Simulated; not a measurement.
# Be₂C: the gap under uniform expansion and compression

Be₂C (space group Fm3̄m, No. 225); a = 4.331 Å. The volume was set and the cell shape and atoms relaxed; bands by Quantum ESPRESSO with PBE. The gap is that between the band edges, searched over the whole zone.

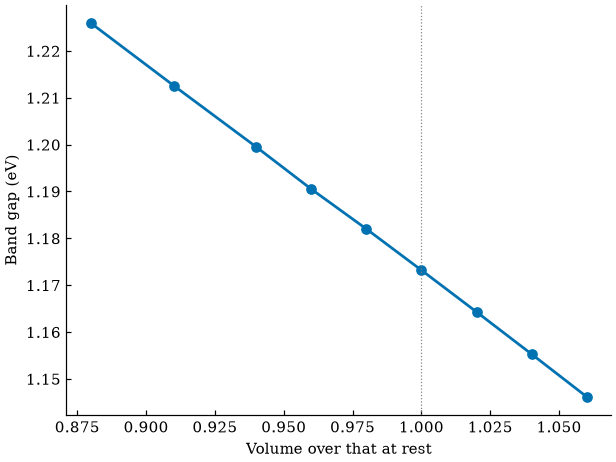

Around the cell at rest the gap narrows as the crystal expands: dE_g/d(ln V) is −0.4 eV, or 2 meV/GPa. Gaps from PBE tend to fall short of measured ones.

Unless a measurement is named, the values are calculated.

Wall times in the study that this comes from, which may hold more runs than are used here (Quantum ESPRESSO's pw.x, PBE, Be2C, 3 atoms, cutoff 45 Ry), all on 4 MPI ranks of Arm Neoverse V1, shared host:

| run | k-mesh | dense mesh | runs | wall time |
| --- | --- | --- | --- | --- |
| SCF | 8×8×8 | – | 11 | 1.8 to 2.2 s each |
| cell relaxation | 8×8×8 | – | 1 | 5 s |
| states at fixed density | 16×16×16 | 16×16×16 | 9 | 3.2 to 3.4 s each |
| bands at fixed density | – | – | 18 | 1.6 to 2.6 s each |

Each time is that of one step. Some steps read the files of earlier runs, which need not all be listed here.

[This study's Quantum ESPRESSO runs used version 7.5.]
